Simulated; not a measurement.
Single-point calculation of CH₈BNSi

The run: single-point calculation of CH₈BNSi. Method and program: RKS PBE0-D4/def2-TZVPP.

The geometry comes from this level: PBE0-D4/def2-TZVP.

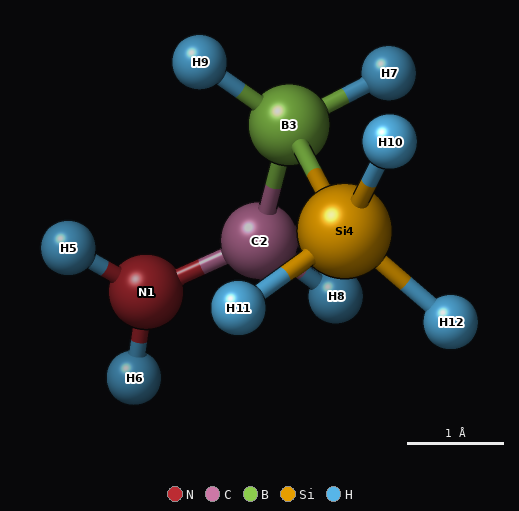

The structure as given in the input (ball-and-stick view, seen at a tilt; atoms are numbered from 1 in the order of the input). Bond lengths as drawn: B–C 1.51 Å, B–H 1.21 Å, B–Si 2.06 Å, C–H 1.09 Å, C–N 1.32 Å, H–N 1.01 Å and H–Si 1.49 Å.

### Key numbers

- outcome: converged
- total energy: −11204.8737 eV
- mean-field energy: −11204.6815 eV
- dispersion energy: −0.1922 eV
- SCF solution under orbital rotations: stable
- HOMO: −6.94 eV
- LUMO: −1.24 eV
- hardware: 2 threads of Arm Neoverse V1, 23 GiB of memory available, shared host
- wall time: 5.5 s (CPU time 10 s)
- peak memory: 0.51 GiB

### The input
```yaml
crystal:
  periodic: [false, false, false]
  atoms:
    - {symbol: N, position_ang: [-1.920194, 0.098316, 0.187514]}
    - {symbol: C, position_ang: [-0.791750, 0.709438, -0.125763]}
    - {symbol: B, position_ang: [0.478369, 0.726490, 0.689743]}
    - {symbol: Si, position_ang: [1.351756, -0.775008, -0.411457]}
    - {symbol: H, position_ang: [-2.006770, -0.351698, 1.085079]}
    - {symbol: H, position_ang: [-2.675257, -0.020493, -0.466039]}
    - {symbol: H, position_ang: [1.233543, 1.633154, 0.434263]}
    - {symbol: H, position_ang: [-0.824559, 1.163767, -1.117507]}
    - {symbol: H, position_ang: [0.408226, 0.301086, 1.819511]}
    - {symbol: H, position_ang: [2.733936, -0.976509, 0.105561]}
    - {symbol: H, position_ang: [0.626066, -2.076576, -0.293942]}
    - {symbol: H, position_ang: [1.463635, -0.487066, -1.872864]}
basis:
  gaussian: {orbitals: def2-TZVPP}
hamiltonian: {xc: pbe0, dispersion: d4}
output: {orbitals: {seedname: orbitals}}
```

Command:
```bash
dft run in.yaml --threads 2 --pin off --events-out ev --progress --plain --max-ram 4352MiB
```

### Output
```
Functional definition: PBE0
  name "PBE0"
  cite "Adamo & Barone, J. Chem. Phys. 110, 6158 (1999) doi:10.1063/1.478522"
  cite "Perdew, Burke & Ernzerhof, Phys. Rev. Lett. 77, 3865 (1996) doi:10.1103/PhysRevLett.77.3865"
  parent pbe
  parameter a = 0.25
  parameter kappa = 0.804
  parameter beta = 0.06672455060314922
  exchange = (1 - a)*pbe_x(kappa = kappa, mu = beta*pi^2/3) + a*exact_x
  correlation = pbe_c(beta = beta)
1267 factors; their error is unknown
mean field evaluation 1: about -11198.3448 eV, gradient 5.1e1 eV
mean field evaluation 2: about -11196.2902 eV, gradient 5.8e1 eV
mean field evaluation 4: about -11204.6104 eV, gradient 4.2e0 eV
mean field evaluation 8: about -11204.6624 eV, gradient 6.4e-2 eV
mean field evaluation 16: about -11204.6815 eV, gradient 2.2e-5 eV
mean field -11204.68150348 eV, -411.7644504470 hartree, gradient 2.2e-5 eV, S^2 0.000000; 0 other end points of the search recorded, 0 dependent functions left out
reference -11204.68153869 eV, -411.7644517410 hartree; 20, 20 occupied and 227, 227 virtual orbitals, 1267 factors
Total energy: -11204.87369986 eV, -411.7715135339 hartree
```

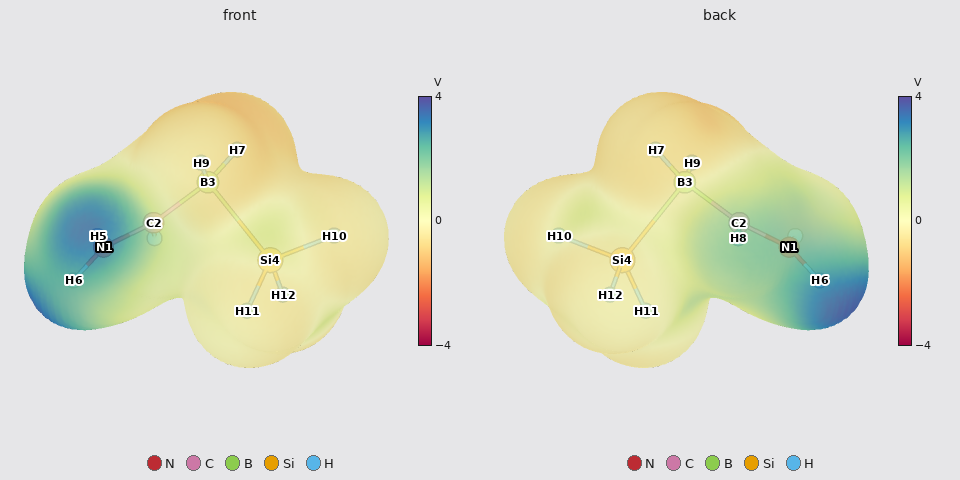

The electrostatic potential painted on the density surface at 0.004 e/bohr³, seen face on and from behind; red is negative and blue positive. A positive charge is drawn to the negative regions and a negative charge to the positive ones.

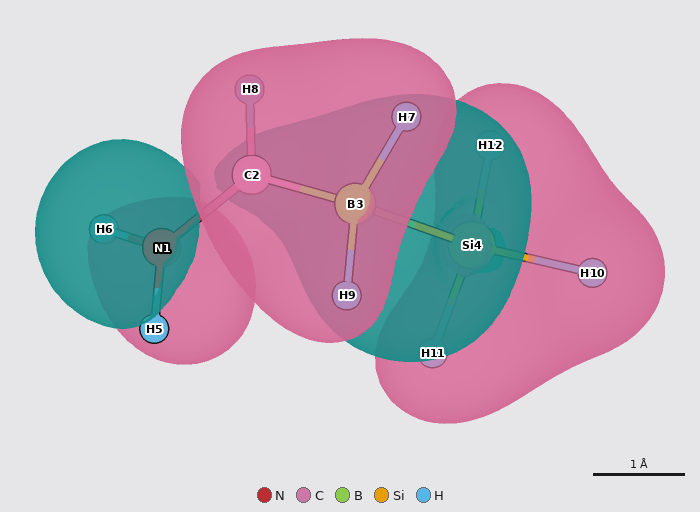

The HOMO at ±0.06 Å⁻³ᐟ² (teal and pink are the two phases), seen from the side. Its weight (Hirshfeld) is mainly on Si4 (30 %), B3 (25 %), N1 (15 %) and C2 (10 %). Its energy is −6.94 eV.

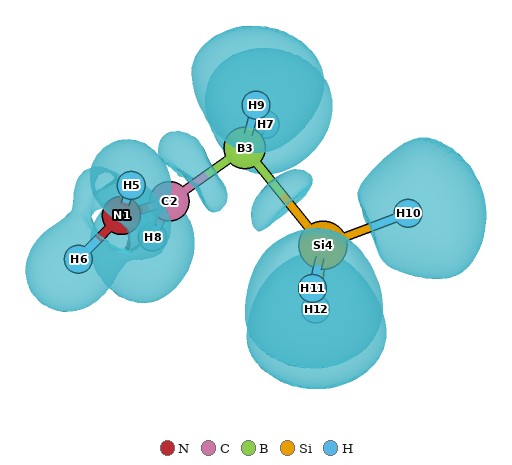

Isosurface of the electron localisation function at 0.8 (cyan), seen at a tilt. Only the valence region is drawn (cores and ρ < 0.01 e/Å³ removed). Values along some short contacts: C–B (1.51 Å): the ELF peaks at about 0.95 between the atoms, which marks a shared electron pair.

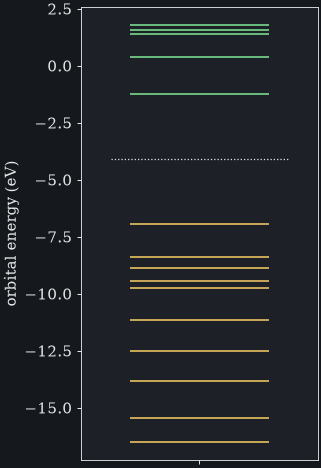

Orbital energies near the frontier; the dotted line parts filled from empty levels, and levels within 0.02 eV of each other stand side by side. Highest filled −6.94 eV, lowest empty −1.24 eV, 5.70 eV apart.
